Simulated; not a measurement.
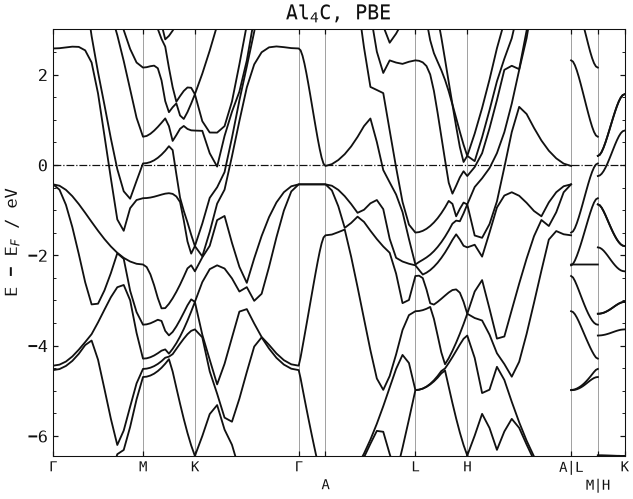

Band structure. Energies are counted from the Fermi level.

**What lattice type does the k path imply?**

A hexagonal (primitive) lattice: the path Γ–M–K–Γ–A–L–H–A|L–M|H–K runs through the special points of its Brillouin zone.

System: Al₄C, space group P-3m1 (No. 164), 5 atoms in the cell.

Method: DFT PBE, scalar-relativistic, plane waves, PAW, no spin polarisation, 15×15×4 k mesh, 420 eV cutoff, Gaussian smearing of 0.1 eV.

**Is there a gap at the Fermi level?**

A metal: 3 bands cross the Fermi level along this path.

**Which levels at Γ lie nearest to the Fermi level?**

At Γ the nearest levels lie 0.43 eV below and 2.58 eV above the Fermi level.

The structure is an invented one, so it need not be a known or stable phase.

Cost: the PBE single point behind this (5 atoms in its input) took 48 s of wall time on one thread of Intel Xeon 6975P-C (Granite Rapids), with a peak memory of 0.44 GiB. The host was shared with other jobs. The program was a development build.
